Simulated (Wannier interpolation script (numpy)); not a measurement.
# SnSb: spin Hall effect against filling

SnSb, cubic, space group Fm3̄m (No. 225), a = 6.130 Å. Bands with spin–orbit coupling from PBE in the unnamed code were turned into Wannier functions on 4 × 4 × 4 k-points and interpolated to 88 × 88 × 88 for the sum, with Fermi occupations at 300 K. Here σ^z_xy means spin along z carried along x by a field along y, in units of (ħ/e) S/cm; papers that use ħ/2e print twice the number. In this cubic crystal one number holds for every such set of perpendicular axes, up to the sign.

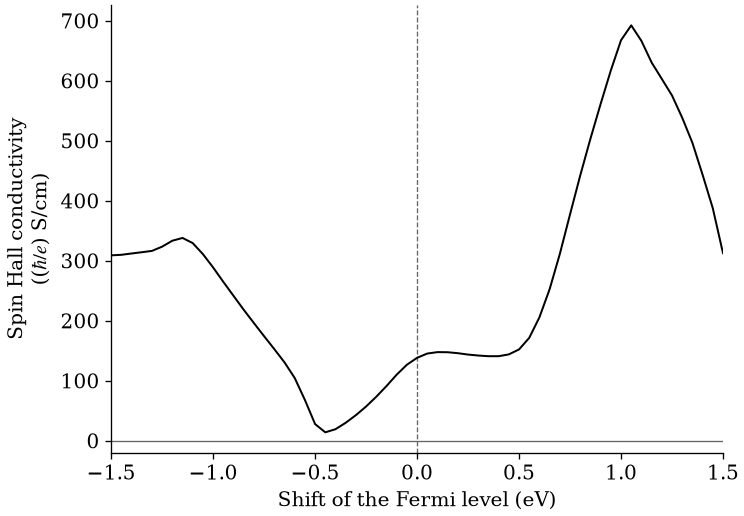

At the Fermi level the spin Hall conductivity is 138 (ħ/e) S/cm. Within 0.1 eV to either side it lies between 110 and 148 (ħ/e) S/cm. Over the range shown the sign stays the same. The curve lies farthest from zero at +1.05 eV, with 692 (ħ/e) S/cm. Other potentials or Wannier functions can move such values by a tenth or more. Small kinks in the curve can come from the finite mesh. The bands are held fixed while the Fermi level moves. The sum holds the intrinsic contribution only, without scattering.

Values given without a source come from calculations.

The run (Wannier interpolation script, sums over meshes up to 88×88×88, PBE, spin-orbit, SnSb, 2 atoms, k-mesh 4×4×4, cutoff 420 eV) took 6.3 s on 4 threads of AMD EPYC 9R14 (Zen 4), shared host. The earlier runs whose files it reads are not counted.
